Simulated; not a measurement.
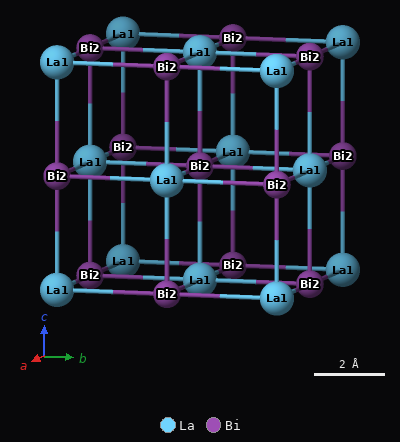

The structure as given in the input (ball-and-stick view of the cell 4 times as large as that of the calculation, set on its symmetry axes, seen slightly off an axis; atoms are numbered from 1 in the order of the input).

**Field-gradient calculation, with input and output: LaBi**

System: LaBi (Fm-3m, 2 atoms in the cell).
Method: DFT, PBE, plane waves, PAW, no spin polarisation.

Figures and captions count atoms from 1; the log counts them from 0 in places.

Input
```yaml
crystal:
  lattice:
    - [0.0, 3.2825, 3.2825]
    - [3.2825, 0.0, 3.2825]
    - [3.2825, 3.2825, 0.0]
  atoms:
    - { symbol: La, position: [0.0, 0.0, 0.0] }
    - { symbol: Bi, position: [0.5, 0.5, 0.5] }
kpoints:
  mp_grid: { grid: [4, 4, 4] }
scf:
  occupations: { method: fermi_dirac, width: 0.05 }
hamiltonian:
  xc: pbe
  pseudopotentials: { kind: paw }
output:
  forces: true
  stress: true
  populations: true
  efg:
    quadrupole_moments_barn: { La: 0.206, Bi: -0.516 }
    contact_densities: true
```

Hardware: 1 thread of Intel Xeon (Granite Rapids), 64 GiB of memory available, shared host.

Command:
```bash
dft run input.yaml --threads 1 --pin off --max-ram 2560MiB --backend cpu --events-out ev --progress --plain --runs-dir out
```

Output
```
La: projections on atomic orbitals take those of the free atom [Kr 4d10] 4f0 5s2 5p6 5d1 6s2, of charge +0.00 (hamiltonian.pseudopotentials.projection_atoms); the dataset's partial waves leave at most 1.9e-5 of an orbital's norm unspanned inside its sphere
La, Bi: output.efg is read without spin–orbit coupling, which moves field gradients at and beside such atoms by some per cent and up to a factor of two; PAW files take it under magnetization.noncollinear and magnetization.spin_orbit
Engine: dft, x86_64-unknown-linux-gnu
Pseudopotentials: kind: paw
Pseudopotential: La, paw, valence charge 11, recommended cutoff 420 eV (normal), La.paw
Pseudopotential: Bi, paw, valence charge 15, recommended cutoff 420 eV (normal), Bi.paw
Functional definition: PBE
  parameter kappa = 0.804
  parameter beta = 0.06672455060314922
  exchange = pbe_x(kappa = kappa, mu = beta*pi^2/3)
  correlation = pbe_c(beta = beta)
Crystal: 2 atoms, lattice volume = 70.737 Å³
Basis set: ecut = 420 eV, 1411 PW (Γ), exchange–correlation on 64×64×64 points (8 copies of the dense FFT grid, shifted against one another)
Bands: 17, of which v1, the nominal top of the filled ones, is band 13 counted from 1 (12 counted from 0)
Symmetry: 48 space group operations
Space group: Fm-3m (ITA 225), of the structure as read, at distance tolerance 4.1e-5 Å
k-points: 8 of 64
Non-local potential: La, projectors of the file, l = 0: 3, l = 1: 2, l = 2: 2, l = 3: 3
Non-local potential: Bi, projectors of the file, l = 0: 2, l = 1: 2, l = 2: 2, l = 3: 2
PAW form: soft (Blöchl's): semilocal exchange-correlation on the pseudo side does not see the compensation charge
PAW one-centre angular grid: La, 590 points (default); XC on 64 Gauss nodes
PAW one-centre angular grid: Bi, 590 points (default); XC on 64 Gauss nodes
Initial density: superposition of atomic densities (neutral atoms: chi_scale 0, normalization atom), corrected by the library's trained network
Initial wavefunctions: pseudopotential atomic-orbital guess
Functional: x = pbe(κ = 0.804, μ = 0.2195149727645171), c = pbe(β = 0.06672455060314922)
SCF iter   1: F=—  HF=-18648.715128 eV  |F-HF|=—  |Δ(HF+E_count)|=         —  Δρ=1.22e-3  dr2=2.18e-3  ethr=1.77e-3  ⟨swp⟩=4.2  Hψ=574  notcnv=0
preconditioner: auto → none  [insulator: Δε(μ)=0.500 eV  Ē_g=16.082 eV  σ=0.050 eV  W_gap=0.99  n_scr=14 (ndim 8)  ℏωp=21.6 eV  f_vac=0.000  D(μ)=0.06/eV (n_scr^D=0)  ε∞_Penn≈2.8]
SCF iter   2: F=—  HF=-18648.715676 eV  |F-HF|=—  |Δ(HF+E_count)|=   5.48e-4  Δρ=7.56e-4  dr2=8.69e-4  ethr=8.39e-6  ⟨swp⟩=2.9  Hψ=354  notcnv=0
SCF iter   3: F=—  HF=-18648.715466 eV  |F-HF|=—  |Δ(HF+E_count)|=   2.10e-4  Δρ=3.15e-4  dr2=5.94e-5  ethr=3.34e-6  ⟨swp⟩=2.9  Hψ=263  notcnv=0
SCF iter   4: F=—  HF=-18648.715561 eV  |F-HF|=—  |Δ(HF+E_count)|=   9.53e-5  Δρ=9.36e-5  dr2=1.23e-5  ethr=2.29e-7  ⟨swp⟩=2.4  Hψ=233  notcnv=0
SCF iter   5: F=—  HF=-18648.715557 eV  |F-HF|=—  |Δ(HF+E_count)|=   4.12e-6  Δρ=2.83e-5  dr2=7.92e-7  ethr=4.74e-8  ⟨swp⟩=2.0  Hψ=194  notcnv=0
SCF iter   6: F=-18648.715557 eV  HF=-18648.715557 eV  |F-HF|=1.51e-8  |Δ(HF+E_count)|=   5.93e-8  Δρ=5.42e-6  dr2=2.95e-8  ethr=3.85e-10  ⟨swp⟩=4.2  Hψ=631  notcnv=0
SCF 1 converged in 6 iterations: F = -18648.715557 eV  dr2 = 2.95e-8
  greatest PAW one-centre occupation: 0.986 electrons in one spin orbital (limit 2), on the Bi atom at site 1 (counted from 0), in its partial waves of l = 2
SCF converged after 6 iterations
Free energy (F): -18648.715557 eV
Harris-Foulkes:  -18648.715557 eV  (|F-HF|=1.51e-8)
Internal energy: -18648.714578 eV  (E = F + TS)
E sigma→0 (E₀):  -18648.715067 eV
Entropy (-TS):   -0.000980 eV (-0.490 meV/atom)
Fermi energy:    10.307327 eV
--- Per-component energies (eV) ---
  E_band       = -141.742742
  E_kinetic    = 496.332772
  E_local      = -1937.362052  (includes V_loc(G=0)·N_el)
  E_nonlocal   = 653.271855
  E_hartree    = 644.096057
  E_xc         = -290.195767
  E_vxc        = -291.568885  (∫ρ·V_xc dr)
  E_paw        = -16080.710951  (= ΣΔE_a)
  E_vpaw       = -350.603892  (= ΣTr[D̂ρ^β])
  E_aug_tail   = -0.000447  (compensation charges beyond the density's cutoff)
  E_ewald      = -2134.146045
  E_smearing   = -0.000980  (= −TS)
  E_closure    = -0.000000  (closes the sum)
  Σ components = -18648.715557   (vs F -18648.715557, Δ=0.00e0)
--- Forces (eV/Å), atoms counted from 1 ---
  atom   1  La    -0.00000000    -0.00000000    -0.00000000
  atom   2  Bi     0.00000000    -0.00000000     0.00000000
  max |Σ_I F_I| component: 1.91e-28 eV/Å
--- Stress (GPa, compression-positive) ---
        2.386214      -0.000000       0.000000
        0.000000       2.386214      -0.000000
        0.000000      -0.000000       2.386214
  P = ⅓ Tr σ = 2.3862 GPa (23.862 kbar)
--- PAW observables at the nuclei: V_zz in 10²¹ V/m², potentials from the cell's mean, atoms counted from 1 ---
  atom   1  La V_zz =    +0.000000   η = 0.0000   by run symmetry: forbidden   C_q = +0.0000 MHz
            electrostatic potential = -9875.813485 V   contact ρ = 2247066.075116 e/Å³
  atom   2  Bi V_zz =    -0.000000   η = 0.0000   by run symmetry: forbidden   C_q = +0.0000 MHz
            electrostatic potential = -17832.191231 V   contact ρ = 17905983.964358 e/Å³
--- Band table (eV; the first three rows and the last of 8) ---
  k-point 0: bands = ["-22.4119", "-11.3983", "-11.3983", "-11.3467", "-11.3467", "-11.3467", "-6.0509", "-6.0509", "-6.0509", "-0.1675", "10.5405", "10.5405", "10.5405", "11.5217", "11.5217", "11.5217", "12.0456"]
  k-point 1: bands = ["-22.4037", "-11.4077", "-11.4077", "-11.3465", "-11.3436", "-11.3436", "-6.2306", "-6.0325", "-6.0325", "0.3357", "8.3192", "9.3233", "9.3233", "11.5890", "11.9657", "11.9657", "12.3238"]
  k-point 2: bands = ["-22.3954", "-11.4174", "-11.4174", "-11.3465", "-11.3402", "-11.3402", "-6.3937", "-6.0139", "-6.0139", "0.8920", "6.9895", "8.6393", "8.6393", "11.9684", "12.1740", "12.1740", "12.3459"]
  k-point 7: bands = ["-22.3923", "-11.4081", "-11.3872", "-11.3434", "-11.3434", "-11.3350", "-6.2029", "-6.2029", "-6.1396", "0.5038", "8.5102", "8.8385", "8.8385", "11.8852", "11.8852", "12.2514", "12.2514"]
--- Löwdin populations: 2 sites ---
  site symbol       q [e]
     0     La     10.6337
     1     Bi     15.3376
  spilling = 0.001106 (of n_electrons = 26.000000)
```

File populations.tsv
```
# site	symbol	l	j	q
# orbitals = lowdin
# n_electrons = 26.000000
# spilling = 0.001106
# projection_atom_La: [Kr 4d10] 4f0 5s2 5p6 5d1 6s2
0	La	0_5S	-	1.953117
0	La	0_6S	-	0.434003
0	La	1_5P	-	5.972430
0	La	2_5D	-	2.089006
0	La	3_4F	-	0.185132
1	Bi	0_6S	-	1.659597
1	Bi	1_6P	-	3.690644
1	Bi	2_5D	-	9.987315
```

Summary

- outcome: converged
- space group (tolerance 0.01 Å): Fm-3m (225)
- electrons treated: 26
- free energy: −18648.7156 eV
- Fermi energy: 10.307 eV
- pressure: 2.39 GPa
- field gradient V_zz (10²¹ V/m²): zero at all sites
- largest force (length of the vector): under 0.001 eV/Å
- wall time: 2.8 s
- peak memory: 0.48 GiB

Notes

Settings chosen away from the usual ones: kpoints.mp_grid.grid = [4, 4, 4]. These settings are looser than, or depart from, a standard set-up, so the numbers are not reference values for this system. Warnings of the run: the field gradients leave out spin–orbit coupling. Spin–orbit coupling is left out, which matters for Bi.
